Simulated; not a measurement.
# Atoms in PdS

PdS (space group P4₂/m, No. 84), with a = 6.404 Å and c = 6.577 Å. This is the relaxed structure, by PBEsol.

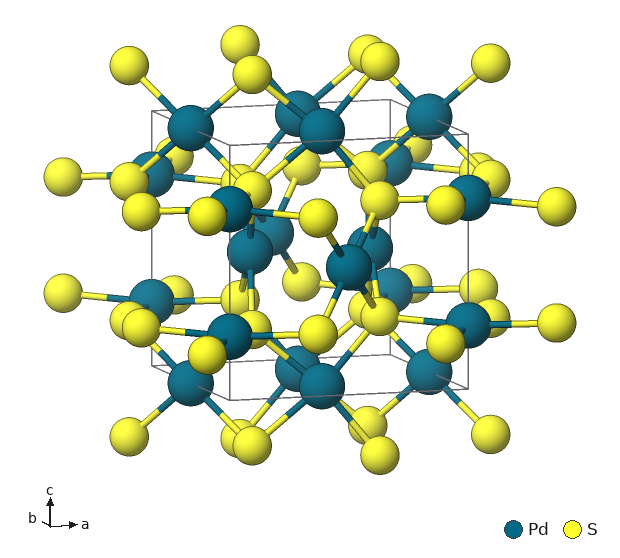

Thin lines mark the conventional cell. Atoms beyond the cell are drawn where they complete the neighbours of those inside.

**By how many S atoms is Pd surrounded, and in which shape?** Four S, in a flat square, 2.31–2.34 Å away.

**And seen from S: to which atoms is it bound?** To four Pd.

**Which formula do these two numbers give?** Each Pd has 4 bonds to S and each S has 4 to Pd, so there is 4/4 = 1 S for each Pd: PdS.

The run (cell relaxation, PBEsol, PdS, 16 atoms, k-mesh 6×6×6, cutoff 420 eV) took 68 s on 8 threads of Arm Neoverse V2, shared host.
